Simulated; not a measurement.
# Cost against accuracy in the optics of ZnH2S2 (model structure)

Aim: to see which settings the spectrum of ZnH2S2 (model structure) depends on, and what each costs. The structure is a model built here, which may or may not match a known phase. It was built so: All Mn replaced by Zn and O replaced by S in the P-3m1 structure of MnH2O2.

Calculated with an electronic-structure code; DFT, PBE, plane-wave PAW, default files, scalar-relativistic, independent-particle optical response without local fields.

### 1. Set-up

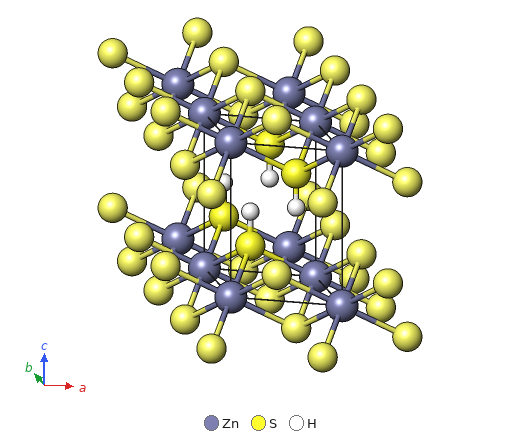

The cell as given, slightly off an axis (zinc blue, sulfur yellow, hydrogen white). 1×2×1 cells are drawn. Some periodic images of atoms are drawn too.

### 2. Relaxation

Spectra hang on bond lengths, so the cell is first brought to its minimum.

This step: DFT, PBE, plane-wave PAW, default files, scalar-relativistic, relaxation.

File input.yaml:

```yaml
crystal:
  lattice:
    - [3.78581081, 0.0, 0.0]
    - [-1.89290541, 3.27860834, 0.0]
    - [0.0, 0.0, 5.21859459]
  atoms:
    - { symbol: Zn, position: [0.0, 0.0, 0.0] }
    - { symbol: S, position: [0.66666667, 0.33333333, 0.774] }
    - { symbol: S, position: [0.33333333, 0.66666667, 0.226] }
    - { symbol: H, position: [0.66666667, 0.33333333, 0.554] }
    - { symbol: H, position: [0.33333333, 0.66666667, 0.446] }
kpoints:
  mp_grid: { grid: [7, 7, 5] }
scf:
  occupations: { method: fermi_dirac, width: 0.05 }
hamiltonian:
  xc: pbe
  pseudopotentials: { kind: paw }
output:
  forces: true
  stress: true
relax:
  f_tol: 0.02
  max_steps: 50
  cell: {}
```

Launch:

```
$ dft run input.yaml --threads 2 --pin off --max-ram 5120MiB --backend cpu --events-out ev --progress --plain --runs-dir out
```

Numbers of over 12 decimals in the logs are rounded to 6 here.

The log of the run:

```text
Engine: dft, aarch64-unknown-linux-gnu
Pseudopotentials: kind: paw
Pseudopotential: Zn, paw, valence charge 12, recommended cutoff 420 eV (normal), Zn.paw
Pseudopotential: S, paw, valence charge 6, recommended cutoff 420 eV (normal), S.paw
Pseudopotential: H, paw, valence charge 1, recommended cutoff 420 eV (normal), H.paw
Functional definition: PBE
  parameter kappa = 0.804
[...]
cell:  # Å, volume = 82.7551 Å³
    - [3.902448, 2.97568965641863e-9, 6.533680625063135e-17]
    - [-1.951224, 3.379619, -3.2668403125315656e-17]
    - [9.006427433897045e-17, 0, 6.274654]
  atoms:
    - { symbol: Zn, position: [0, 0, -2.659296017055514e-19] }
    - { symbol: S, position: [0.666667, 0.333333, 0.808845] }
    - { symbol: S, position: [0.333333, 0.666667, 0.191155] }
    - { symbol: H, position: [0.666667, 0.333333, 0.592617] }
    - { symbol: H, position: [0.333333, 0.666667, 0.407383] }
[key lines of the parts left out:]
SCF converged after 7 iterations
Free energy (F): -5156.176911 eV
Fermi energy:    4.292398 eV
P = ⅓ Tr σ = -0.0035 GPa (-0.035 kbar)
```

Elapsed: 18 s, on 2 threads of Arm Neoverse V1, shared host; peak memory 0.38 GiB; 34 s of CPU time.

The steps of the relaxation:

| step | energy less that of the first step (eV) | largest force component (eV/Å) | pressure (GPa) | volume (Å³) |
| --- | --- | --- | --- | --- |
| 1 | 0.0000 | 8.6979 | 22.78 | 64.77 |
| 2 | -1.3438 | 3.2385 | 8.80 | 70.86 |
| 3 | -1.6656 | 1.0996 | 2.05 | 74.98 |
| 4 | -1.6872 | 0.3055 | 0.64 | 80.15 |
| 5 | -1.7141 | 0.0272 | -0.03 | 78.94 |
| 6 | -1.7153 | 0.0283 | -0.07 | 79.20 |
| 7 | -1.7156 | 0.0101 | -0.02 | 79.52 |
| 8* | -1.7336 | 0.0076 | 0.15 | 79.52 |
| 9 | -1.7357 | 0.0080 | 0.19 | 80.59 |
| 10 | -1.7363 | 0.0180 | 0.13 | 82.02 |
| 11 | -1.7361 | 0.0300 | -0.06 | 82.49 |
| 12 | -1.7361 | 0.0009 | 0.00 | 82.76 |
| 13* | -1.7378 | 0.0007 | 0.00 | 82.76 |

Relaxation steps marked * repeat the geometry before them on a plane-wave basis chosen anew for their cell, so energy and pressure can jump there.

Forces are held to the 12 operations that the run works with; a distortion that breaks them can't arise in this run.

| cell as run | before | after | change |
| --- | --- | --- | --- |
| a (Å) | 3.786 | 3.902 | +3.1 % |
| b (Å) | 3.786 | 3.902 | +3.1 % |
| c (Å) | 5.219 | 6.275 | +20.2 % |
| volume (Å³/atom) | 12.95 | 16.55 | +27.8 % |

The atoms that moved most (Å, as changes of fractional coordinates times the final cell):

| atom | dx | dy | dz | length |
| --- | --- | --- | --- | --- |
| H5 | 0.000 | 0.000 | -0.242 | 0.242 |
| H4 | 0.000 | 0.000 | 0.242 | 0.242 |
| S3 | 0.000 | 0.000 | -0.219 | 0.219 |
| S2 | 0.000 | 0.000 | 0.219 | 0.219 |

Final coordinates:

```cif
data_structure
_symmetry_space_group_name_H-M 'P 1'
_symmetry_Int_Tables_number 1
_cell_length_a 3.9024
_cell_length_b 3.9024
_cell_length_c 6.2747
_cell_angle_alpha 90.000
_cell_angle_beta 90.000
_cell_angle_gamma 120.000
_cell_volume 82.76
loop_
_atom_site_label
_atom_site_type_symbol
_atom_site_fract_x
_atom_site_fract_y
_atom_site_fract_z
_atom_site_occupancy
Zn1 Zn 0.00000 0.00000 0.00000 1
S2 S 0.66667 0.33333 0.80885 1
S3 S 0.33333 0.66667 0.19115 1
H4 H 0.66667 0.33333 0.59262 1
H5 H 0.33333 0.66667 0.40738 1
```

The relaxation ends with a largest force component of 7.2e-4 eV/Å and a pressure of 0.00 GPa.

### 3. Spectrum

The spectrum is a sum over vertical transitions between filled and empty bands at the fixed density, so many empty bands are needed.

This step: DFT, PBE, plane-wave PAW, default files, scalar-relativistic, independent-particle optical response without local fields.

File input.yaml:

```yaml
crystal:
  lattice:
    - [3.9024483996, 3.0e-09, 0.0]
    - [-1.9512242024, 3.3796194495, 0.0]
    - [0.0, 0.0, 6.2746544598]
  atoms:
    - { symbol: Zn, position: [0.0, 0.0, 0.0] }
    - { symbol: S, position: [0.6666666667, 0.3333333333, 0.8088451515] }
    - { symbol: S, position: [0.3333333333, 0.6666666667, 0.1911548485] }
    - { symbol: H, position: [0.6666666667, 0.3333333333, 0.5926165999] }
    - { symbol: H, position: [0.3333333333, 0.6666666667, 0.4073834001] }
kpoints:
  mp_grid: { grid: [7, 7, 4] }
scf:
  occupations: { method: fixed }
hamiltonian:
  xc: pbe
  pseudopotentials: { kind: paw }
output:
  optics:
    e_range: [0, 30]
    de: 0.05
    sigma: 0.1
    nscf_kmesh: { grid: [7, 7, 4] }
    bands: auto
```

The log of the run:

```text
[...]
Crystal: 5 atoms, lattice volume = 82.755 Å³
Basis set: ecut = 420 eV, 1641 PW (Γ)
Bands: 18, of which v1, the nominal top of the filled ones, is band 13 counted from 1 (12 counted from 0)
[...]
k-points: 28 of 196
[...]
SCF 1 converged in 10 iterations: F = -5156.176955 eV  dr2 = 9.50e-12
[...]
SCF converged after 10 iterations
Free energy (F): -5156.176955 eV
[...]
Fermi energy:    3.092245 eV
[...]
(head of the table of spectra)
# eps_inf(xx yy zz) = 5.154418 5.154418 4.841895
# eps_inf_bands = all
# eps_inf_summed_bands(xx yy zz) = 5.125794 5.125794 4.814526
# eps_inf_completed(xx yy zz) = 5.154418 5.154418 4.841895
# k_sum = mesh_cells
# eps2_relative_error = 0.0005
# eps_inf_relative_error = 0.0037
# f_sum_n_eff(xx yy zz) = 16.116696 16.116696 16.412436 of n_electrons = 26.000000
# f_sum_n_eff_momentum_only(xx yy zz) = 18.715014 18.715014 19.015082
# n_bands = 65
# n_bands_set_by = photon_energy
# valid_up_to_ev = 36.380298
# evaluated_top_ev = 53.550000
# all_electron_strengths = true
# band_completion = completed
# lanczos_steps = 7
# wanted_up_to_ev = 28.243008
# change_inside_cells = 0.0002 (estimated)
```

Wall time 99 s (2 threads); peak memory 0.75 GiB.

Read-outs, printed or worked out from the files:

```
electronic dielectric constant ε∞, mean over x, y and z (by symmetry where fewer were run)                                                          : 5.050
absorption onset, first axis (α over 10⁴ cm⁻¹, or the direct gap if that lies higher)                                                               : 2.654 eV
main peak of Im epsilon, first axis                                                                                                                 : 5.144 eV
centre of weight of the strongest loss peak in the window                                                                                           : 18.37 eV
photocurrent from vertical transitions in a film 500 nm thick on a perfect mirror (two passes), AM1.5G, no front reflection, all carriers collected : 4.258 mA/cm²
least direct gap on the mesh                                                                                                                        : 2.651 eV
bands summed                                                                                                                                        : 65
spectra valid up to                                                                                                                                 : 36.38 eV
program's estimate of the k-sum error in Im epsilon                                                                                                 : 0.05 %
electrons in the f-sum                                                                                                                              : 16.12
```

The Im ε has structure finer than the step of the table below, so its rows give means over 2 eV, whole bins alone (the curve runs from 0 to 30 eV). Peaks (eV: height): E ∥ x or y 5.2: 14.2, 7.0: 6.76; E ∥ z 6.2: 9.63, 7.7: 9.81.

Table of Im ε by photon energy; means over each step:

| photon energy (eV) | E ∥ x or y | E ∥ z |
| --- | --- | --- |
| 2 | 0.127 | 6.1e-4 |
| 4 | 3.79 | 0.789 |
| 6 | 6.54 | 7.21 |
| 8 | 4.20 | 7.04 |
| 10 | 2.84 | 4.10 |
| 12 | 1.87 | 1.92 |
| 14 | 1.14 | 0.648 |
| 16 | 0.646 | 0.395 |
| 18 | 0.431 | 0.260 |
| 20 | 0.281 | 0.143 |
| 22 | 0.185 | 0.118 |
| 24 | 0.141 | 0.0829 |
| 26 | 0.109 | 0.0734 |
| 28 | 0.0867 | 0.0769 |

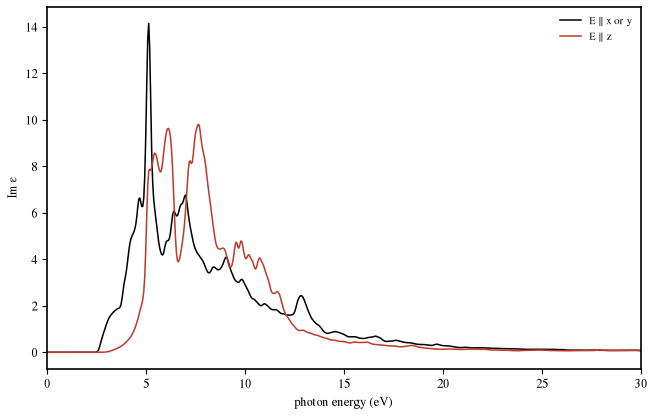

Im ε, plotted against photon energy.

### 4. Static response, r2SCAN

Perturbation theory gives the static response with local fields and the functional's kernel, and it needs no empty bands.

This step: DFT, r2SCAN, plane-wave PAW, default files, scalar-relativistic, static field response by perturbation theory with local fields.

Changes to input.yaml since step 3:

```diff
@@ -16,10 +16,4 @@
 hamiltonian:
-  xc: pbe
+  xc: r2scan
   pseudopotentials: { kind: paw }
-output:
-  optics:
-    e_range: [0, 30]
-    de: 0.05
-    sigma: 0.1
-    nscf_kmesh: { grid: [7, 7, 4] }
-    bands: auto
+dielectric: {}
```

The log of the run:

```text
[...]
Crystal: 5 atoms, lattice volume = 82.755 Å³
Basis set: ecut = 500 eV, 2069 PW (Γ), exchange–correlation on 120×120×192 points (64 copies of the dense FFT grid, shifted against one another)
Bands: 18, of which v1, the nominal top of the filled ones, is band 13 counted from 1 (12 counted from 0)
[...]
k-points: 60 of 196 (irreducible under 2 space group operations, time reversal used)
[...]
SCF 1 converged in 9 iterations: F = -5170.851072 eV  dr2 = 4.54e-11
[...]
DFPT response loops at Γ: preconditioner auto → Resta (q_TF=auto, 2.250 Å⁻¹)  ε∞=4.6 (no band partly filled); β = 1.00, the filter's whole step (`scf.mixing.beta` (0.50) is not read by the response loops at its default; to damp them type it under 1.00, their step now; it binds the ground state too); Broyden in place of MSR1
[...]
Bands: 14, of which v1, the nominal top of the filled ones, is band 13 counted from 1 (12 counted from 0)
k-points: 72 of 256 (irreducible under 4 space group operations)
[...]
SCF 1 converged in 4 iterations: F = -5170.847654 eV  dr2 = 6.47e-9
[...]
SCF converged after 9 iterations
Free energy (F): -5170.851072 eV
[...]
Fermi energy:    2.807335 eV
[...]
ε∞ (high-frequency dielectric tensor):
[...]
solved inside a basis spanned on kpoints, on 8×8×4 k-points, its susceptibility summed on 12×12×6: ε∞ is read to err by 1.3e-2, Z* by 1.3e-2 e (field_mesh: kpoints solves on kpoints); Z* is corrected for what the basis lacks
```

It took 2.2 min on 2 threads; peak memory 1.2 GiB.

Read-outs, printed or worked out from the files:

```
electronic dielectric constant ε∞, mean over x, y and z (by symmetry where fewer were run) : 4.189
```

ε∞ with local fields:

```
4.50 0.00 0.00
0.00 4.50 0.00
0.00 0.00 3.57
```

Diagonal elements. Born, by row:

| atom | Z*xx (e) | Z*yy (e) | Z*zz (e) |
| --- | --- | --- | --- |
| Zn1 | 2.776 | 2.776 | 1.425 |
| S2 | -1.346 | -1.346 | -0.792 |
| S3 | -1.346 | -1.346 | -0.792 |
| H4 | -0.042 | -0.042 | 0.08 |
| H5 | -0.042 | -0.042 | 0.08 |

The principal values of the ε∞ with local fields are 3.57, 4.50 and 4.50.

### 5. Another setting tried

In this try the input is made faulty on purpose, to show what that does.

This step: DFT, PBE, plane-wave PAW, default files, scalar-relativistic, independent-particle optical response without local fields.

Changes to input.yaml since step 4:

```diff
@@ -15,5 +15,12 @@
   occupations: { method: fixed }
+  max_iter: 60
 hamiltonian:
-  xc: r2scan
+  xc: pbe
   pseudopotentials: { kind: paw }
-dielectric: {}
+output:
+  optics:
+    e_range: [10, 10]
+    de: 0.05
+    sigma: 0.1
+    nscf_kmesh: { grid: [7, 7, 4] }
+    bands: auto
```

The log of the run:

```text
Error: invalid value for `output.optics.e_range`: [10, 10] eV must be finite with min < max
```

The job ended after 0.04 s (2 threads; peak memory 0.09 GiB).

The run ended with an error.

The program's message: “Error: invalid value for `output.optics.e_range`: [10, 10] eV must be finite with min < max”

The change that led to it: output.optics.e_range = [10, 10].

The base run's input doesn't have this fault.

### 6. Cutoff, 700 eV

The plane-wave cutoff bounds the basis of the wave functions.

Changes to input.yaml since step 5:

```diff
@@ -15,3 +15,2 @@
   occupations: { method: fixed }
-  max_iter: 60
 hamiltonian:
@@ -19,5 +18,7 @@
   pseudopotentials: { kind: paw }
+basis:
+  ecutwfc: 700
 output:
   optics:
-    e_range: [10, 10]
+    e_range: [0, 30]
     de: 0.05
```

The log of the run:

```text
[...]
Crystal: 5 atoms, lattice volume = 82.755 Å³
Basis set: ecut = 700 eV, 3453 PW (Γ)
Bands: 18, of which v1, the nominal top of the filled ones, is band 13 counted from 1 (12 counted from 0)
[...]
k-points: 28 of 196
[...]
SCF 1 converged in 10 iterations: F = -5156.185369 eV  dr2 = 8.90e-13
[...]
SCF converged after 10 iterations
Free energy (F): -5156.185369 eV
[...]
Fermi energy:    3.091139 eV
[...]
(head of the table of spectra)
# eps_inf(xx yy zz) = 5.153840 5.153840 4.841946
# eps_inf_bands = all
# eps_inf_summed_bands(xx yy zz) = 5.125193 5.125193 4.814553
# eps_inf_completed(xx yy zz) = 5.153840 5.153840 4.841946
# k_sum = mesh_cells
# eps2_relative_error = 0.0005
# eps_inf_relative_error = 0.0037
# f_sum_n_eff(xx yy zz) = 16.115710 16.115710 16.411416 of n_electrons = 26.000000
# f_sum_n_eff_momentum_only(xx yy zz) = 18.713276 18.713276 19.013199
# n_bands = 65
# n_bands_set_by = photon_energy
# valid_up_to_ev = 36.378379
# evaluated_top_ev = 53.550000
# all_electron_strengths = true
# band_completion = completed
# lanczos_steps = 9
# wanted_up_to_ev = 28.243008
# change_inside_cells = 0.0002 (estimated)
```

The job ended after 2.1 min (2 threads; peak memory 0.94 GiB; 4.1 min of CPU time).

Numbers from this step:

```
electronic dielectric constant ε∞, mean over x, y and z (by symmetry where fewer were run)                                                          : 5.050
absorption onset, first axis (α over 10⁴ cm⁻¹, or the direct gap if that lies higher)                                                               : 2.655 eV
photocurrent from vertical transitions in a film 500 nm thick on a perfect mirror (two passes), AM1.5G, no front reflection, all carriers collected : 4.250 mA/cm²
least direct gap on the mesh                                                                                                                        : 2.652 eV
```

The Im ε, E ∥ x or y has structure finer than the step of the table below, so its rows give means over 2.5 eV, whole bins alone (the curve runs from 0 to 30 eV). Peaks (eV: height): base run 5.15: 14.2, 7.00: 6.76; cutoff, 700 eV 5.15: 14.2, 7.00: 6.76.

The runs together, line E ∥ x or y. Table of Im ε, E ∥ x or y by photon energy; means over each step:

| photon energy (eV) | base run | cutoff, 700 eV |
| --- | --- | --- |
| 2.5 | 0.607 | 0.607 |
| 5.0 | 5.93 | 5.93 |
| 7.5 | 4.81 | 4.82 |
| 10.0 | 2.85 | 2.85 |
| 12.5 | 1.77 | 1.77 |
| 15.0 | 0.765 | 0.765 |
| 17.5 | 0.503 | 0.503 |
| 20.0 | 0.280 | 0.280 |
| 22.5 | 0.173 | 0.173 |
| 25.0 | 0.126 | 0.126 |
| 27.5 | 0.0888 | 0.0887 |

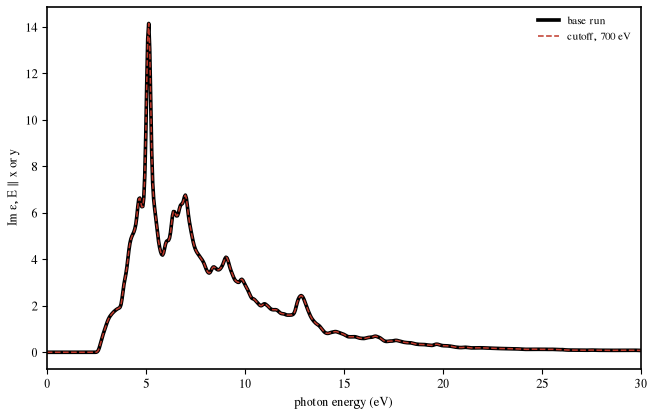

Im ε, E ∥ x or y, plotted against photon energy.

ε∞ stays at 5.05, the least direct gap stays at 2.65 eV, the onset stays at 2.65 eV and the main peak stays at 5.14 eV, at about the same cost.

### 7. Functional r2SCAN

The geometry of step 3 again, with the functional and the cutoff changed.

One rung up from the GGA: a meta-GGA.

This step: DFT, r2SCAN, plane-wave PAW, default files, scalar-relativistic, independent-particle optical response without local fields.

Changes to input.yaml since step 6:

```diff
@@ -16,6 +16,4 @@
 hamiltonian:
-  xc: pbe
+  xc: r2scan
   pseudopotentials: { kind: paw }
-basis:
-  ecutwfc: 700
 output:
```

Total energies of two functionals don't compare. The cutoff isn't typed and follows the default for these files.

The log of the run:

```text
[...]
Crystal: 5 atoms, lattice volume = 82.755 Å³
Basis set: ecut = 500 eV, 2069 PW (Γ), exchange–correlation on 120×120×192 points (64 copies of the dense FFT grid, shifted against one another)
Bands: 18, of which v1, the nominal top of the filled ones, is band 13 counted from 1 (12 counted from 0)
[...]
k-points: 28 of 196
[...]
SCF 1 converged in 10 iterations: F = -5170.851072 eV  dr2 = 3.71e-12
[...]
SCF converged after 10 iterations
Free energy (F): -5170.851072 eV
[...]
Fermi energy:    2.807339 eV
[...]
(head of the table of spectra)
# eps_inf(xx yy zz) = 4.601305 4.601305 4.429968
# eps_inf_bands = all
# eps_inf_summed_bands(xx yy zz) = 4.573831 4.573831 4.403650
# eps_inf_completed(xx yy zz) = 4.601305 4.601305 4.429968
# k_sum = mesh_cells
# eps2_relative_error = 0.0005
# eps_inf_relative_error = 0.0037
# f_sum_n_eff(xx yy zz) = 16.888713 16.888713 17.181743 of n_electrons = 26.000000
# f_sum_n_eff_momentum_only(xx yy zz) = 17.718683 17.718683 17.999825
# n_bands = 65
# n_bands_set_by = photon_energy
# valid_up_to_ev = 38.013677
# evaluated_top_ev = 55.750000
# all_electron_strengths = true
# band_completion = completed
# lanczos_steps = 7
# wanted_up_to_ev = 28.243008
# change_inside_cells = 0.0002 (estimated)
```

Elapsed: 2.3 min, on 2 threads; peak memory 0.97 GiB; 4.5 min of CPU time.

Read-outs, printed or worked out from the files:

- electronic dielectric constant ε∞, mean over x, y and z (by symmetry where fewer were run): 4.544
- absorption onset, first axis (α over 10⁴ cm⁻¹, or the direct gap if that lies higher): 3.234 eV
- main peak of Im epsilon, first axis: 5.628 eV
- centre of weight of the strongest loss peak in the window: 19.03 eV
- photocurrent from vertical transitions in a film 500 nm thick on a perfect mirror (two passes), AM1.5G, no front reflection, all carriers collected: 0.9330 mA/cm²
- least direct gap on the mesh: 3.234 eV
- spectra valid up to: 38.01 eV
- electrons in the f-sum: 16.89

The Im ε, E ∥ x or y has structure finer than the step of the table below, so its rows give means over 2 eV, whole bins alone (the curve runs from 0 to 30 eV). Peaks (eV: height): base run 5.2: 14.2, 7.0: 6.76; functional r2SCAN 5.7: 13.0, 7.5: 6.20.

The runs together, line E ∥ x or y. Im ε, E ∥ x or y against photon energy; means over each step:

| photon energy (eV) | base run | functional r2SCAN |
| --- | --- | --- |
| 2 | 0.127 | 0 |
| 4 | 3.79 | 1.94 |
| 6 | 6.54 | 6.19 |
| 8 | 4.20 | 4.65 |
| 10 | 2.84 | 3.17 |
| 12 | 1.87 | 1.84 |
| 14 | 1.14 | 1.54 |
| 16 | 0.646 | 0.719 |
| 18 | 0.431 | 0.533 |
| 20 | 0.281 | 0.330 |
| 22 | 0.185 | 0.217 |
| 24 | 0.141 | 0.160 |
| 26 | 0.109 | 0.126 |
| 28 | 0.0867 | 0.0924 |

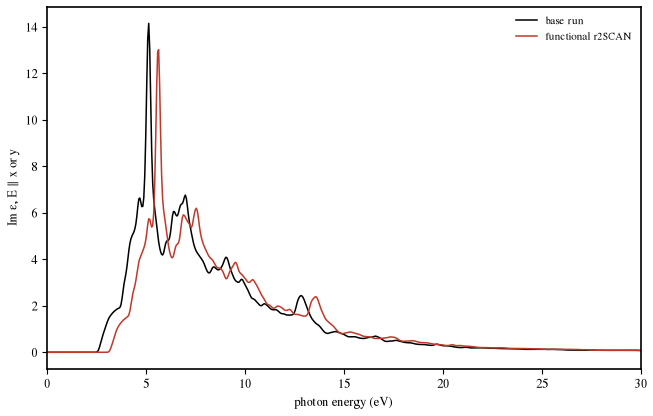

Im ε, E ∥ x or y against photon energy.

ε∞ goes from 5.05 to 4.54, the least direct gap goes from 2.65 to 3.23 eV, the onset goes from 2.65 to 3.23 eV and the main peak goes from 5.14 to 5.63 eV, at 1.4 times the base run's time.

[end of part 1 of 2]

[Logs are printed without paths, hosts, clocks, repeated set-up lines and the standing remarks that a program may print on its own settings, such as how far it seeks lower states.]

[Hosts, paths, dates, database ids (printed as entryN), source tags and the programs' standing remarks are cut or masked in the printed files.]
